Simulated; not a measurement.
# BaTe: thermal expansion from first principles

BaTe, cubic, space group Fm3̄m (No. 225); a = 7.062 Å. Computed with r²SCAN phonons from the program in the quasi-harmonic approximation.

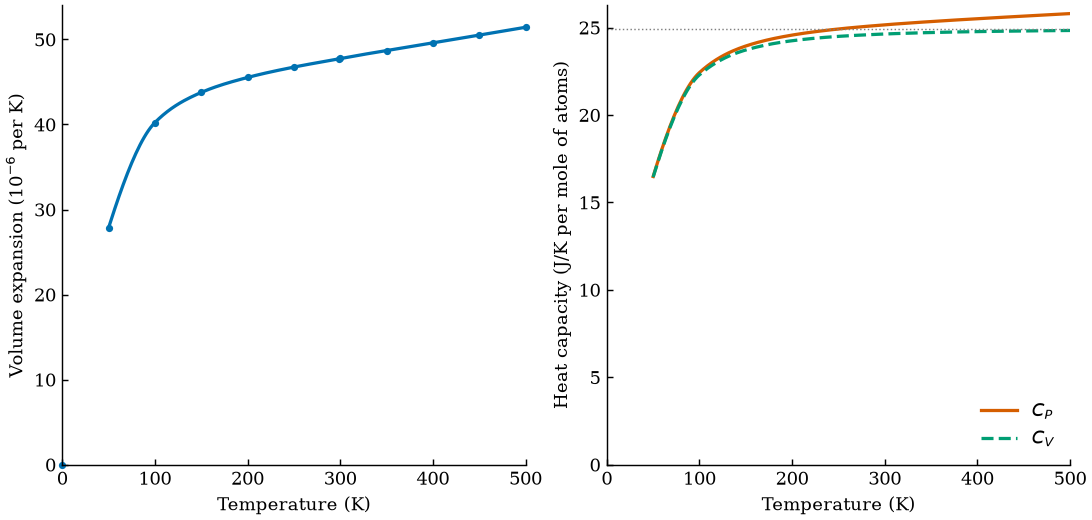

At 300 K the volume grows by 47.8 × 10⁻⁶ per kelvin, which is 15.9 × 10⁻⁶ for a length. At 500 K the heat capacity at constant pressure exceeds that at constant volume by 1.0 J/K per mole of atoms. The quasi-harmonic approximation behind this lets the phonons depend on the volume and on nothing else, which fails near melting.

The run (DFPT phonons and thermal expansion, r2SCAN, BaTe, 2 atoms, k-mesh 8×8×8, cutoff 580 eV, q-mesh 2×2×2) took 22 min on 4 threads of Arm Neoverse V2, shared host.
